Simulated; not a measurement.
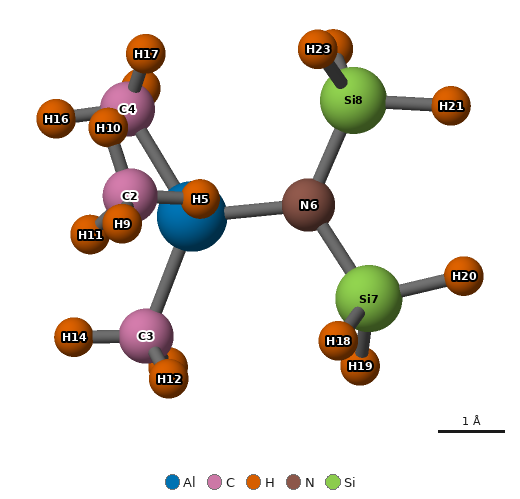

Fig. 1: The structure (ball-and-stick view, seen on its broad side; atoms are numbered from 1 in the order of the input). Sticks mark near contacts. Bond lengths as drawn: Al–C 1.95 Å, Al–N 1.82 Å, C–H 1.09 to 1.10 Å, H–Si 1.49 Å and N–Si 1.73 Å.

C3H16AlNSi2: single-point calculation

System: C3H16AlNSi2.
Method: RKS PBE0-D4/def2-TZVPP.

The geometry is the product side of a reaction. The reaction was set up to form Al1–N6 and C2–H5 and to break Al1–C2 and H5–N6 (atoms counted from 1 in the order of the input); sticks are drawn by distance alone. The geometry comes from this level: PBE0-D4/def2-TZVP.

**Input file**
```yaml
crystal:
  periodic: [false, false, false]
  atoms:
    - {symbol: Al, position_ang: [-0.772900, -0.487387, -0.143648]}
    - {symbol: C, position_ang: [1.908312, -1.346916, 1.110065]}
    - {symbol: C, position_ang: [-0.612073, -1.742444, -1.627281]}
    - {symbol: C, position_ang: [-1.627679, -0.862740, 1.567098]}
    - {symbol: H, position_ang: [1.768364, -0.356089, 0.670938]}
    - {symbol: N, position_ang: [-0.239237, 1.223149, -0.449570]}
    - {symbol: Si, position_ang: [0.505936, 1.607884, -1.960764]}
    - {symbol: Si, position_ang: [-0.418265, 2.390749, 0.812163]}
    - {symbol: H, position_ang: [2.954090, -1.627717, 0.989228]}
    - {symbol: H, position_ang: [1.650636, -1.316794, 2.167352]}
    - {symbol: H, position_ang: [1.294539, -2.095341, 0.603571]}
    - {symbol: H, position_ang: [0.348513, -1.654718, -2.143709]}
    - {symbol: H, position_ang: [-1.388800, -1.558949, -2.377419]}
    - {symbol: H, position_ang: [-0.720589, -2.779324, -1.296808]}
    - {symbol: H, position_ang: [-2.674853, -0.541477, 1.556609]}
    - {symbol: H, position_ang: [-1.620248, -1.932374, 1.794567]}
    - {symbol: H, position_ang: [-1.147220, -0.339964, 2.399122]}
    - {symbol: H, position_ang: [1.824140, 0.925309, -2.113385]}
    - {symbol: H, position_ang: [-0.342169, 1.172498, -3.104543]}
    - {symbol: H, position_ang: [0.731859, 3.073823, -2.067305]}
    - {symbol: H, position_ang: [-0.102360, 3.752515, 0.305184]}
    - {symbol: H, position_ang: [-1.808246, 2.391682, 1.346104]}
    - {symbol: H, position_ang: [0.488253, 2.104725, 1.962430]}
basis:
  gaussian: {orbitals: def2-TZVPP}
hamiltonian: {xc: pbe0, dispersion: d4}
output: {orbitals: {seedname: orbitals}}
```

Launched with:
```bash
dft run in.yaml --threads 4 --pin off --events-out ev --progress --plain --max-ram 63488MiB --backend cuda --devices 0, --max-vram 37GiB
```

**Output**
```
Functional definition: PBE0
  name "PBE0"
  cite "Adamo & Barone, J. Chem. Phys. 110, 6158 (1999) doi:10.1063/1.478522"
  cite "Perdew, Burke & Ernzerhof, Phys. Rev. Lett. 77, 3865 (1996) doi:10.1103/PhysRevLett.77.3865"
  parent pbe
  parameter a = 0.25
  parameter kappa = 0.804
  parameter beta = 0.06672455060314922
  exchange = (1 - a)*pbe_x(kappa = kappa, mu = beta*pi^2/3) + a*exact_x
  correlation = pbe_c(beta = beta)
2521 factors; their error is unknown
mean field evaluation 1: about -27182.7768 eV, gradient 1.0e2 eV
mean field evaluation 2: about -27165.3146 eV, gradient 1.2e2 eV
mean field evaluation 4: about -27203.5077 eV, gradient 7.0e0 eV
mean field evaluation 8: about -27203.6179 eV, gradient 6.9e-2 eV
mean field evaluation 16: about -27203.6498 eV, gradient 1.0e-4 eV
mean field -27203.64980027 eV, -999.7156908638 hartree, gradient 2.4e-5 eV, S^2 0.000000; 0 other end points of the search recorded, 0 dependent functions left out
reference -27203.64984768 eV, -999.7156926059 hartree; 41, 41 occupied and 433, 433 virtual orbitals, 2521 factors
Total energy: -27204.18828658 eV, -999.7354798708 hartree
```

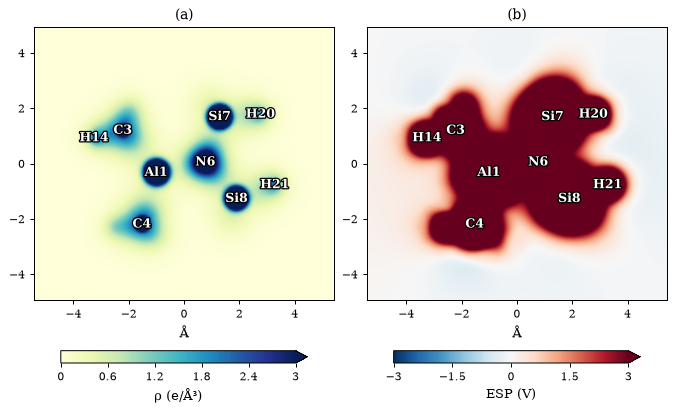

Fig. 2: (a) electron density; (b) molecular electrostatic potential on the plane of atoms C4, Al1 and N6. The section cuts through Al, C, N, Si and H sites. Al–N (1.82 Å): ρ is about 0.78 e/Å³ halfway. C–Al (1.95 Å): ρ at the midpoint is about 0.73 e/Å³. Si–H (1.49 Å): ρ is about 0.81 e/Å³ halfway.

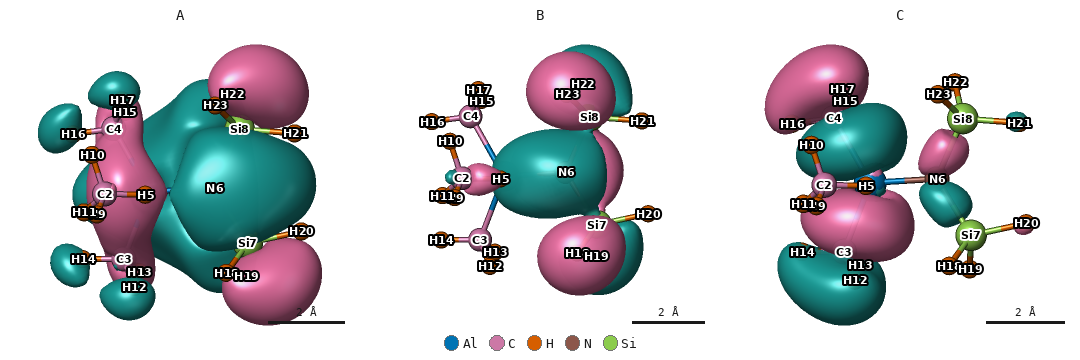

Fig. 3: Three frontier orbitals at ±0.05 Å⁻³ᐟ² (teal and pink are the two phases). C is the HOMO−1 (−7.86 eV). It lies mainly on C3 (30 %), C4 (30 %) and Al1 (20 %). B is the HOMO (−7.48 eV). By Hirshfeld shares it lies mainly on N6 (45 %), Si8 (10 %) and Si7 (10 %). A is the LUMO (−0.14 eV). It lies mainly on Al1 (35 %), Si8 (10 %) and Si7 (10 %). The HOMO–LUMO gap is 7.34 eV between the orbital energies.

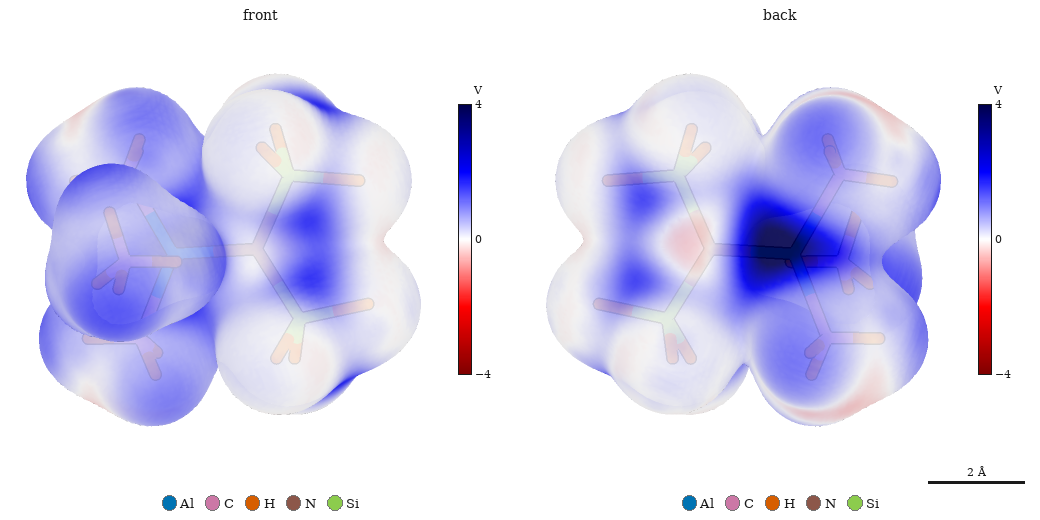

Fig. 4: The molecular electrostatic potential painted on the density surface at 0.004 e/bohr³, seen face on and from behind; red is negative and blue positive.

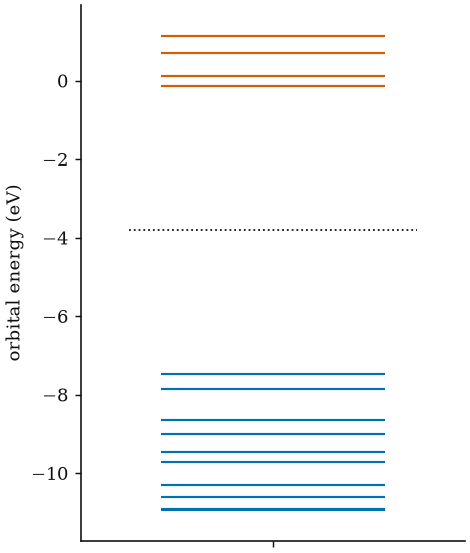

Fig. 5: Orbital energies near the frontier; the dotted line parts filled from empty levels, and levels within 0.02 eV of each other stand side by side. Highest filled −7.48 eV, lowest empty −0.14 eV, 7.34 eV apart.

**Results in brief**

| quantity | value |
| --- | --- |
| outcome | converged |
| total energy | −27204.1883 eV |
| mean-field energy | −27203.6498 eV |
| dispersion energy | −0.5384 eV |
| SCF solution under orbital rotations | stable |
| HOMO | −7.48 eV |
| LUMO | −0.14 eV |
| hardware | 4 CPU threads and a GPU, shared host |
| wall time | 2.3 s (CPU time 3.5 s) |
| peak memory | 1.3 GiB |

Hardware used: one NVIDIA H100 GPU, with 4 threads of AMD EPYC 7R13. The machine and GPU were shared, and the program was a development build.
